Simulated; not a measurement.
# Lattice vibrations of AlRh along high-symmetry lines

AlRh, cubic, space group Pm3̄m (No. 221), a = 2.972 Å. The plot shows phonons computed with PBEsol by density-functional perturbation theory on 4 × 4 × 4 wavevectors (a plane-wave cutoff of 420 eV and 12 × 12 × 12 k-points), at the computed lattice constants. The density of states beside it is slightly smoothed.

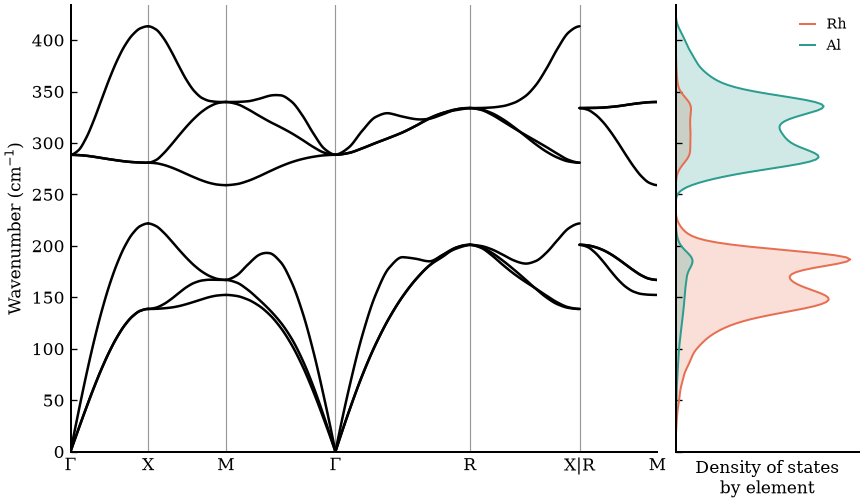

**How many atoms does the primitive cell hold, judging by the number of branches?** Two: there are 6 branches, three for each atom.

**What do the slopes of the acoustic branches at Γ tell?** The slopes of the acoustic branches next to Γ give speeds of sound towards X of 3.8 km/s for the two transverse waves and 6.7 km/s for the longitudinal one.

**Which of the acoustic branches coincide along a line from Γ?** Along Γ–X, for example, the two lowest branches coincide: they are the transverse acoustic pair, which reaches 139 cm⁻¹ at X.

**What is the widest gap in the spectrum on these lines?** It runs from 222 to 259 cm⁻¹, with three branches below it.

Rh has most of the kinetic energy under the gap (about 90 %), Al over it (about 90 %).

The structure is taken as given: this run doesn't tell whether it is the form that the compound takes at room conditions.

The run (DFPT phonons, PBEsol, AlRh, 2 atoms, k-mesh 12×12×12, cutoff 420 eV, q-mesh 4×4×4) took 1.8 min on 4 threads of Arm Neoverse V2, shared host.
